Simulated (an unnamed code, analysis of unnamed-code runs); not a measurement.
# The vacancy V_S (site 1) in Li9S3N (Pm-3m) at charge +1, part 2 of 2

One charge state (+1) of a vacancy in Li9S3N (Pm-3m), run in a cell of 208 host atoms with 1 S taken out.

unnamed code; plane-wave PAW DFT, PBEsol; relaxation and single points of a defect supercell at fixed charge in a uniform background.

So far: The starting structure; Relaxation, PBEsol.

### 3. Single point on the relaxed structure

Level of this step: plane-wave PAW DFT, PBEsol; single point of a charged defect supercell on the structure relaxed with PBEsol (unnamed code).

This run also reports how far each state near the gap is spread, and the spin density at the nuclei.

The input, qp1_M1.point/input.yaml:

```yaml
crystal:
  checkpoint: "../qp1_M1.relax_smeared.run"
  host: checkpoint
total_charge: 1
basis:
  ecutwfc: 420
  xc_grid: 2
hamiltonian:
  xc: pbesol
kpoints:
  mp_grid: { grid: [1, 1, 1] }
magnetization:
  spin_polarized: true
  initial_magnetization: 1
  spin_locking: { lock_magnetization: hard }
scf:
  occupations: { method: fermi_dirac, width: 0.01 }
  max_iter: 60
output:
  forces: true
  eigenvalues: true
  charged_corrections:
    epsilon: 4.54
    static_epsilon: 11.18
    defect_position: [0.25, 0.5, 0.75]
  eigenstates: { localisation: true }
  populations: true
  efg: {}
  band_densities: [{ bands: [v1, v1] }, { bands: [c1, c1] }]
  write_density: true
  write_potential: true
  volumetric_format: npy
checkpoint:
  read: "../qp1_M1.relax_smeared.run"
  write: "../qp1_M1.point.run"
  compress: false
  write_wavefunctions: false
  write_every: 100000
```

Launch:

```sh
$ dft run input.yaml --threads 4 --pin off --max-ram 15073MiB --backend cpu --events-out ev --progress --plain --runs-dir out
```

Numbers of over 12 decimals in the logs are rounded to 6 here.

Log:

```text
[...]
crystal.checkpoint: the structure is that of <dir>, a `relax` run, at its step 4: its result, under pbesol at a charge of 1 e; 207 atoms read, 0 with a starting moment; crystal.structure_sha256 for this input is
[...]
Crystal: 207 atoms, lattice volume = 2596.805 Å³
Basis set: ecut = 420 eV, 50701 PW (Γ), exchange–correlation on 216×216×216 points (8 copies of the dense FFT grid, shifted against one another)
Bands: 604, of which v1, the nominal top of the filled ones, is band 397 counted from 1 (396 counted from 0)
Symmetry: 1 space group operations
[...]
k-points: 1
[...]
Stability of the state it starts from, as read at its close in the collinear treatment: not read negative (Ritz values of 1 − χ₀K, real part plus size of imaginary part, from 1.1 to 1.4, by its mixing steps under no symmetry); [...]
Starting moments: Σ|m| = 1 μB on 207 of 207 sites; this step starts from the density that it was given
[...]
SCF iter   1: F=—  HF=-77098.753236 eV  |F-HF|=—  |Δ(HF+E_count)|=         —  Δρ=7.12e-7 (↑6.88e-7 ↓7.12e-7)  dr2=5.95e-8  dr2_m=1.56e-10  M=1.000 μB ∫|m|=1.052 μB  β_m=0.30  ethr=2.37e-11  ⟨swp⟩=3.5  Hψ=2768  notcnv=0
[...]
SCF iter   2: F=-77098.753236 eV  HF=-77098.753236 eV  |F-HF|=4.31e-9  |Δ(HF+E_count)|=   5.98e-9  Δρ=2.57e-7 (↑2.35e-7 ↓2.57e-7)  dr2=6.52e-9  dr2_m=9.95e-11  M=1.000 μB ∫|m|=1.052 μB  ethr=7.50e-12  ⟨swp⟩=6.0  Hψ=4069  notcnv=0
SCF 1 converged in 2 iterations: F = -77098.753236 eV  dr2 = 6.52e-9
[...]
SCF converged after 2 iterations
[...]
Magnetization: 1.0000 μB (397.0000 up, 396.0000 down)
Absolute magnetization: 1.0516 μB (∫|ρ↑−ρ↓|, with the PAW one-centre terms)
[...]
Per-site moments (μB) at R_I (Å): [(8.432245902718213e-5, 0.854980), (-5.3859558142017495e-6, 0.843634), (1.7240925098385436e-5, 0.842736), [... 204 left out ...]
Free energy (F): -77098.753236 eV
[...]
Internal energy: -77098.753236 eV  (E = F + TS)
E sigma→0 (E₀):  -77098.753236 eV
Fermi energy:    4.810485 (↑ 5.191084, ↓ 4.446452) eV
[...]
--- Forces (eV/Å), atoms counted from 1 ---
  atom   1  Li     0.00014831    -0.00048040     0.00010287
  atom   2  Li    -0.00034120    -0.00045564     0.00077898
  [... 27 atoms left out ...]
  atom  30  Li     0.00040445     0.00108249     0.00089545
  [... 2 atoms left out ...]
  atom  33  Li    -0.00023073    -0.00307914     0.00015916
  [... 1 atom left out ...]
  atom  35  Li     0.00098224     0.00140770     0.00010826
  [... 4 atoms left out ...]
  atom  40  Li     0.00081144     0.00215546    -0.00027971
  [... 3 atoms left out ...]
  atom  44  Li     0.00025577     0.00098336     0.00067143
  [... 35 atoms left out ...]
  atom  80  Li     0.00030240     0.00223973     0.00076311
  [... 2 atoms left out ...]
  atom  83  Li    -0.00189980    -0.00085210    -0.00053292
  [... 5 atoms left out ...]
  atom  89  Li    -0.00069791    -0.00068449     0.00114435
  [... 1 atom left out ...]
  atom  91  Li     0.00016440    -0.00135558     0.00080051
  [... 2 atoms left out ...]
  atom  94  Li     0.00045702    -0.00140883    -0.00029414
  [... 113 atoms left out ...]
  max |Σ_I F_I| component: 1.47e-5 eV/Å
--- PAW observables at the nuclei: V_zz in 10²¹ V/m², potentials from the cell's mean, atoms counted from 1 ---
  [... 58 lines on atoms farther from the defect left out ...]
  atom  30  Li V_zz =    -0.340671   η = 0.4784   by run symmetry: allowed
            electrostatic potential = -165.812125 V   contact ρ = 93.141530 e/Å³   contact ρ_s (e/Å³): all electrons +0.024325, valence +0.022741
  [... 4 lines on atoms farther from the defect left out ...]
  atom  33  Li V_zz =    -0.340290   η = 0.4753   by run symmetry: allowed
[...]
atom  35  Li V_zz =    -0.340132   η = 0.4766   by run symmetry: allowed
[...]
atom  40  Li V_zz =    +0.025463   η = 0.0016   by run symmetry: allowed
[...]
atom  44  Li V_zz =    -0.340486   η = 0.4774   by run symmetry: allowed
[...]
atom  80  Li V_zz =    -0.340208   η = 0.4760   by run symmetry: allowed
[...]
atom  83  Li V_zz =    -0.340798   η = 0.4792   by run symmetry: allowed
[...]
atom  89  Li V_zz =    -0.340684   η = 0.4782   by run symmetry: allowed
[...]
atom  91  Li V_zz =    +0.025756   η = 0.0085   by run symmetry: allowed
[...]
atom  94  Li V_zz =    -0.340497   η = 0.4775   by run symmetry: allowed
[...]
--- Charged-cell corrections in eV (Makov–Payne, q = +1.000 e, ε = 4.540 of the electrons, 11.180 with the ions) ---
[...]
E_corr1          = +0.333242  (monopole, q²α_M/2εL)
  F Makov-Payne    = n/a  (the rows are of the electrons' constant alone; dft place-levels tells what screens the charge)
[...]
--- Band table (eV) ---
[...]
--- Löwdin populations: 207 sites ---
  site symbol       q [e]    m [muB]
     0     Li      2.3623     0.0014
     1     Li      2.3600     0.0000
  [... 27 atoms left out ...]
    29     Li      2.3901     0.0565
  [... 2 atoms left out ...]
    32     Li      2.3905     0.0572
  [... 1 atom left out ...]
    34     Li      2.3905     0.0571
  [... 4 atoms left out ...]
    39     Li      2.3856     0.0375
  [... 3 atoms left out ...]
    43     Li      2.3903     0.0568
  [... 35 atoms left out ...]
    79     Li      2.3905     0.0571
  [... 2 atoms left out ...]
    82     Li      2.3901     0.0564
  [... 5 atoms left out ...]
    88     Li      2.3902     0.0566
  [... 1 atom left out ...]
    90     Li      2.3855     0.0374
  [... 2 atoms left out ...]
    93     Li      2.3903     0.0568
  [... 113 atoms left out ...]
  spilling = 0.016032 (of n_electrons = 793.000000)
--- Band densities, each state counted as filled ---
  window                                       electrons  max residual (eV)  cut levels
  bands: [v1, v1]                    1.000000 + 1.000000             9.9e-5           0
  bands: [c1, c1]                    1.000000 + 1.000000             7.8e-6           0
```

The job ended after 2 min (4 threads of Arm Neoverse V1, shared host; peak memory 7 GiB; 7.9 min of CPU time).

From eigenstates.tsv, first k-point; energies on the run's zero. The participation number counts the atoms that a state is spread over, of 207; bands count from 0.

```csv
spin,band,energy (eV),occupation,participation,largest share on,share
down,390,3.520,1.00,29.3,N129,0.08
down,391,3.523,1.00,29.7,N25,0.09
down,392,3.523,1.00,29.6,N129,0.09
down,393,3.619,1.00,42.0,N129,0.06
down,394,3.624,1.00,43.1,N25,0.06
down,395,3.624,1.00,43.0,N129,0.06
down,396,5.260,0.00,22.2,Li33,0.07
down,397,6.031,0.00,173.9,Li34,0.01
down,398,6.125,0.00,169.9,Li33,0.01
down,399,6.630,0.00,123.4,Li39,0.02
down,400,7.299,0.00,42.9,Li44,0.06
up,391,3.522,1.00,29.3,N25,0.09
up,392,3.522,1.00,29.3,N129,0.09
up,393,3.618,1.00,41.6,N129,0.06
up,394,3.622,1.00,42.5,N25,0.06
up,395,3.622,1.00,42.5,N129,0.06
up,396,4.361,1.00,20.4,Li33,0.07
up,397,6.021,0.00,174.2,Li34,0.01
up,398,6.057,0.00,176.9,Li64,0.01
up,399,6.617,0.00,122.0,Li39,0.02
up,400,6.890,0.00,17.0,Li40,0.14
up,401,6.997,0.00,23.3,Li35,0.09
```

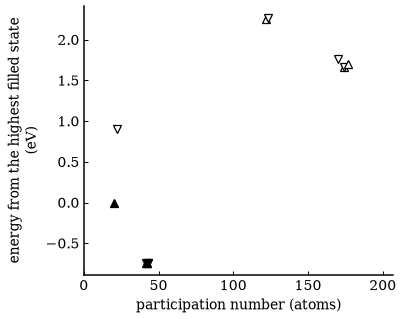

States next to the filling edge at the first k-point: energy against spread. Filled marks are occupied, open marks empty; triangles up and down are the spins.

Under PBEsol at the zone centre alone, the highest filled state is spin up, spread over 20 of 207 atoms, and the lowest empty one, 0.90 eV above it, is spin down, spread over 22 of 207 atoms.

Valence electrons by atom (Löwdin), nearest atoms first, with the excess over far atoms of the same element, which can also hold differences between inequivalent host sites (the log counts sites from 0):

```csv
atom,distance from the centre (Å),electrons,excess
Li33,2.59,2.391,0.030
Li94,2.60,2.390,0.030
Li44,2.60,2.390,0.030
Li30,2.60,2.390,0.030
Li35,2.60,2.390,0.030
Li80,2.60,2.390,0.030
Li89,2.60,2.390,0.030
Li83,2.61,2.390,0.030
```

The atoms' spheres hold 0.17 of the 1 μB, none over 0.02 μB.

Contact couplings A = (2/3) μ0 ge μB gN μN ρs / (2S h), for each element's most abundant magnetic isotope:

```csv
atom,isotope,distance from the centre (Å),contact spin density (e/Å³),A (MHz)
Li40,7Li,2.91,0.0344,8.8
Li91,7Li,2.91,0.0342,8.8
Li33,7Li,2.59,0.0248,6.4
Li80,7Li,2.60,0.0248,6.4
Li35,7Li,2.60,0.0247,6.4
Li44,7Li,2.60,0.0245,6.3
Li94,7Li,2.60,0.0245,6.3
Li89,7Li,2.60,0.0243,6.3
Li30,7Li,2.60,0.0243,6.3
Li83,7Li,2.61,0.0242,6.2
```

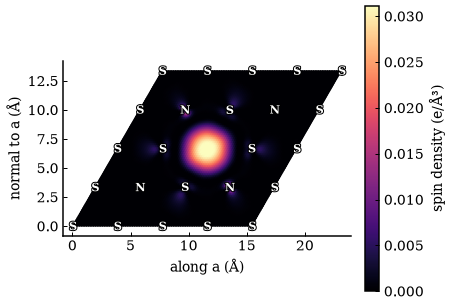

Spin density in the ac plane at fractional y = 0.500, through the centre, with atoms of S and N within 0.45 Å of it.

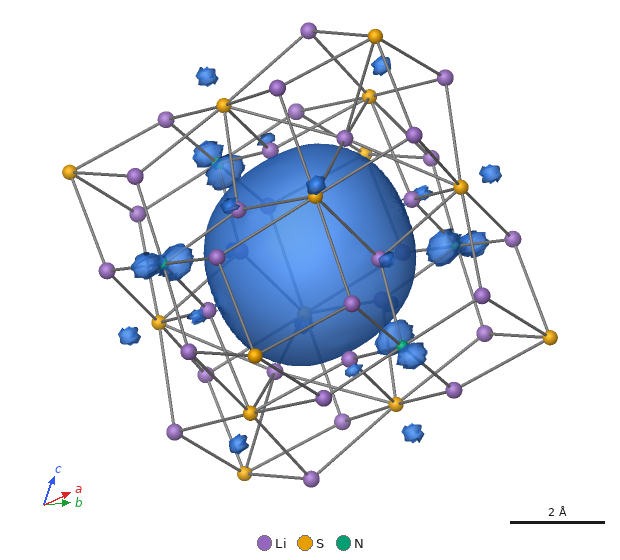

Surface of spin density = 0.0044 e/Å³, which holds about 70 % of the integral of its size. Atoms within 5.5 Å of the centre are drawn.

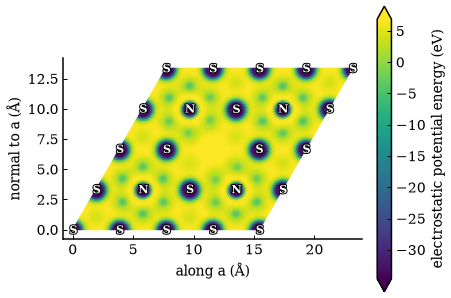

Electrostatic potential energy in the ac plane at fractional y = 0.500, through the centre, with atoms of S and N within 0.45 Å of it. With pseudopotentials it is smooth inside the atoms' cores, unlike the true potential.

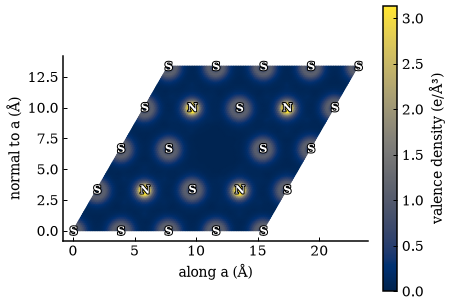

Valence density in the ac plane at fractional y = 0.500, through the centre, with atoms of S and N within 0.45 Å of it. It is the smooth field of the valence electrons, not physical close to the nuclei.

From the caveats of place-levels on the PBEsol run of this state at the zone centre alone, each cut to its opening words:

- charge +1 (1 μB): its only k-point is the zone centre, where a defect's energies can be off by tenths of an eV or more

### 4. What came out

```json
{
  "charge": "+1",
  "total moment": "1.00 μB, locked in the input",
  "energy gained in the first finished relaxation of this state as set up": "3.25 eV, from the randomly displaced start",
  "largest displacement from the ideal sites": "0.18 Å",
  "atoms nearest to the centre": "Li 2.59, Li 2.60, Li 2.60, Li 2.60, Li 2.60, Li 2.60, Li 2.60, Li 2.61 Å",
  "highest filled state at the first k-point": "spin up, spread over 20 of 207 atoms",
  "lowest empty state at the first k-point": "0.90 eV above it, spin down, spread over 22 of 207 atoms",
  "largest contact hyperfine coupling": "8.8 MHz (7Li, Li40)"
}
```

What this shows: At charge +1 the cell relaxes by 3.25 eV from its start (a figure that depends in part on that start) in its first finished relaxation; after the last one (PBEsol) atoms stand up to 0.18 Å from the ideal sites; at the first k-point the highest filled state is spread over 20 of 207 atoms and the lowest empty one lies 0.90 eV above it. place-levels (PBEsol) holds charge +1 at 1 μB. The energy fell by 3.248 eV from the randomly displaced start; against the sites as typed, Li91 ends farthest off, by 0.18 Å, once the mean shift is taken out. Against a neutral run at the same places, place-levels reads the difference in charge as narrow (1.56 Å where it is widest against the cell, wide from 2.18 Å); the carrier so read can be that of either run. Keep in mind: PBEsol makes the gap too small and tends to spread out bound carriers.

[Logs are printed without paths, hosts, clocks, repeated set-up lines and the standing remarks that a program may print on its own settings, such as how far it seeks lower states.]

[Hosts, paths, dates, database ids (printed as entryN), source tags and the programs' standing remarks are cut or masked in the printed files.]

[A defect's name tells the site on which it was built; relaxed atoms can leave that site.]

[For some hosts the program warned that the k-mesh of the response run may be too coarse for force constants and the static dielectric constant; such warnings are not shown here.]
